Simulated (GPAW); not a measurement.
# A 9-layer slab of Au(110): simulated STM images, part 2 of 2

What would a tunnelling microscope show on a 9-layer slab of Au(110)?

GPAW 26.7.0; GPAW, PAW setups; slab in vacuum, relaxation (the session's first sound run).

So far. Step 2 (Relaxation): The relaxation lowered the energy of the cell by 0.150 eV (energies extrapolated to zero smearing; the optimiser's log prints free energies). The largest force left on a free atom is 0.019 eV/Å.

## Step 3: Plane waves, PBE (continued)

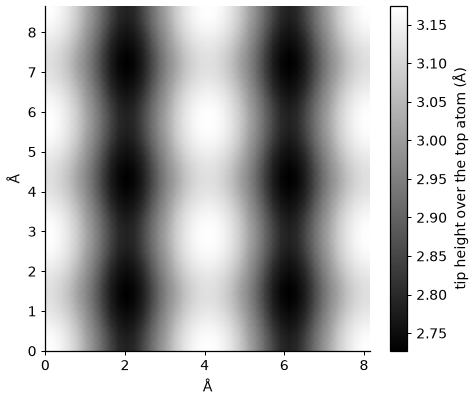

Tip height over the top atom over a1 and a2. Sample bias 0.5 V, constant current at the mean current 3.0 Å over the top atom. The cell is repeated, with its origin at the lower left corner.

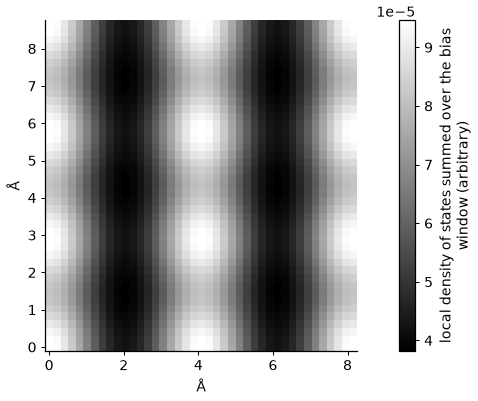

Local density of states summed over the bias window over a1 and a2. Sample bias 0.5 V, constant height 3.0 Å over the top atom. The cell is repeated, with its origin at the lower left corner.

Force by atom:

| atom | x (eV/Å) | y (eV/Å) | z (eV/Å) | size |
| --- | --- | --- | --- | --- |
| Au1 | 0.000 | 0.000 | -0.160 | 0.160 |
| Au2 | 0.000 | 0.000 | -0.699 | 0.699 |
| Au3 | 0.000 | 0.000 | 0.272 | 0.272 |
| Au4 | 0.000 | 0.000 | 0.572 | 0.572 |
| Au5 | 0.000 | 0.000 | -0.002 | 0.002 |
| Au6 | 0.000 | 0.000 | 0.007 | 0.007 |
| Au7 | 0.000 | 0.000 | 0.005 | 0.005 |
| Au8 | 0.000 | 0.000 | 0.017 | 0.017 |
| Au9 | 0.000 | 0.000 | -0.013 | 0.013 |

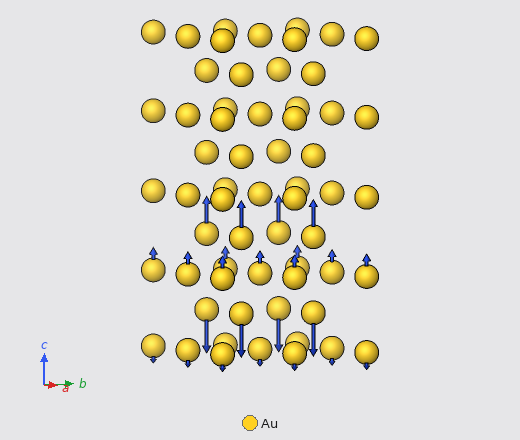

Force as arrows, the longest 0.699 eV/Å. 2×2×1 cells are drawn. Some periodic images of atoms are drawn too.

The potential is flat to 2.9e-4 eV/Å where it is read, so the vacuum is wide enough.

## Step 4: A changed run

One more run, with changed settings.

File run.py:

```python
import json
import numpy as np
from ase import Atoms
from gpaw import GPAW, PW

slab = Atoms(
    ['Au', 'Au', 'Au', 'Au', 'Au', 'Au', 'Au', 'Au', 'Au'],
    positions=[
        [0.00000, 0.00000, 7.00000],
        [2.04000, 1.44250, 8.44250],
        [0.00000, 0.00000, 9.88500],
        [2.04000, 1.44250, 11.32749],
        [0.00000, 0.00000, 12.88880],
        [2.04000, 1.44250, 14.40867],
        [0.00000, -0.00000, 15.92390],
        [2.04000, 1.44250, 17.51630],
        [0.00000, 0.00000, 18.91137]],
    cell=[[4.08, 0.0, 0.0], [0.0, 2.885, 0.0], [0.0, 0.0, 25.53998]],
    pbc=[True, True, False])

slab.calc = GPAW(mode=PW(400), xc='PBE', kpts={'size': (8, 11, 1), 'gamma': True},
                 occupations={'name': 'fermi-dirac', 'width': 2.0}, nbands='160%',
                 convergence={'density': 1e-05}, maxiter=100,
                 poissonsolver={'dipolelayer': 'xy'},
                 symmetry={'tolerance': 1e-3}, txt='slab.txt')
result = {}
energy = slab.get_potential_energy()
fermi = slab.calc.get_fermi_level()
v = slab.calc.get_electrostatic_potential().mean((0, 1)) - fermi
n = slab.calc.get_pseudo_density().mean((0, 1))
L = slab.cell[2, 2]
z = np.arange(len(v)) * L / len(v)
low, high = slab.positions[:, 2].min(), slab.positions[:, 2].max()
below, above = np.interp([low - 4.8, high + 4.8], z, v)
slopes = [np.interp(x, z, np.gradient(v, z)) for x in (low - 4.8, high + 4.8)]
eps = np.array([[slab.calc.get_eigenvalues(k, s) for k in range(len(slab.calc.get_ibz_k_points()))]
                for s in range(slab.calc.get_number_of_spins())]) - fermi
top, bottom = eps[eps < 0].max(), eps[eps > 0].min()
dipole = slab.get_dipole_moment()[2]
print(f'energy {energy:.4f} eV, Fermi level {fermi:.4f} eV, dipole {dipole:.5f} e A')
print(f'potential 4.8 A off the faces, from the Fermi level: lower {below:.4f} eV, upper {above:.4f} eV')
print(f'slope of the potential there: lower {slopes[0]:.5f}, upper {slopes[1]:.5f} eV/A')
print(f'nearest levels on the mesh: {top:.4f} and {bottom:.4f} eV')
print('magnetic moment', round(slab.get_magnetic_moment(), 3))
result.update(energy=energy, fermi=fermi, dipole=dipole, below=below, above=above, slopes=slopes, edges=[top, bottom],
              z=z.tolist(), v=v.tolist(), n=n.tolist(), positions=slab.positions.tolist(),
              forces=slab.get_forces(apply_constraint=False).tolist(), moments=slab.get_magnetic_moments().tolist())
json.dump(result, open('result.json', 'w'))
```

Started as:

```
$ OMP_NUM_THREADS=1 OPENBLAS_NUM_THREADS=1 python run.py
```

The program printed:

```text
energy -23.7216 eV, Fermi level 2.3918 eV, dipole 0.01009 e A
potential 4.8 A off the faces, from the Fermi level: lower 7.7501 eV, upper 7.6699 eV
slope of the potential there: lower -0.29032, upper 0.25670 eV/A
nearest levels on the mesh: -0.0247 and 0.0526 eV
magnetic moment 0.0
```

It took 19 min on 1 thread of Arm Neoverse V1, shared host; peak memory 0.45 GiB.

The run finished. A setting was moved off its sound value on purpose, so it serves as a test and not as the result.

The fault put into the input: a smearing of electronvolts (width = 2.0).

The two runs compared:

| quantity | this run | sound run | difference |
| --- | --- | --- | --- |
| dipole along the normal (e·Å) | 0.010090 | -0.0022324 | 0.0123 |

## Step 5: Outcome

```json
{
 "work function, upper and lower face": "4.973 and 4.948 eV",
 "dipole along the normal": "-0.0022 e Å, near the numerical noise",
 "corrugation at -0.5 V": "0.378 Å",
 "corrugation at 0.5 V": "0.449 Å"
}
```

The corrugation at constant current is largest at 0.5 V, where the tip height varies by 0.45 Å over the cell. Negative sample bias images filled states, positive bias empty ones. The measured value for this face is 5.16 eV (as compiled in "Anisotropic work function of elemental crystals", 2019, arxiv:1902.07811); the relaxed upper face lies 0.19 eV under it with PBE. Measured work functions scatter by a tenth of an eV or more between methods. The clean face reconstructs (W and Mo (100) only when cold), while this slab is an unreconstructed 1×1 cell, so the two are not the same surface. The images are of Tersoff-Hamann type: an s-wave tip, no tip-sample forces, heights closer than in a microscope. The small printed dipole stands for a step of 34 meV from the lower to the upper face, and the probes find 25 meV; values this small are near the numerical noise of both. The in-plane lattice was kept as typed, which isn't the functional's own and leaves some strain; spin-orbit coupling and temperature are left out.

[Logs are printed without paths, hosts, clocks, repeated set-up lines and the standing remarks that a program may print on its own settings, such as how far it seeks lower states.]

[Hosts, paths, dates, database ids (printed as entryN), source tags and the programs' standing remarks are cut or masked in the printed files.]
